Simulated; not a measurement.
# GaN: vibrational heat capacity

GaN in the cubic space group F4̄3m, with a = 4.455 Å. The phonons behind the curve were computed with LDA from force constants that density-functional perturbation theory gave on 4 × 4 × 4 wavevectors (a plane-wave cutoff of 420 eV and 12 × 12 × 12 k-points), at the computed lattice constants.

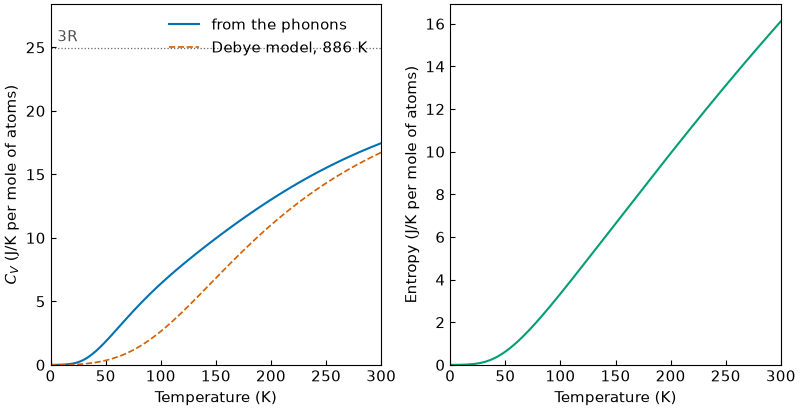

At 300 K the heat capacity is 17.5 J/K per mole of atoms, 70 % of the classical 3R = 24.9. It passes half of the classical value at 191 K. The highest phonon frequency is 731 cm⁻¹, which corresponds to 1052 K: far below that temperature the stiffest modes are hardly excited. The dashed line is a Debye model with 886 K, taken from the second moment of the spectrum. It departs most near 107 K, where it is 3.8 J/K lower than the sum over the computed modes. The vibrational entropy at 300 K is 16.1 J/K per mole of atoms. The calculation is harmonic and at constant volume, so a measured heat capacity at constant pressure lies somewhat higher at high temperature.

The run (DFPT phonons, LDA, GaN, 2 atoms, k-mesh 12×12×12, cutoff 420 eV, q-mesh 4×4×4) took 2 min on 4 threads of Arm Neoverse V1, shared host.
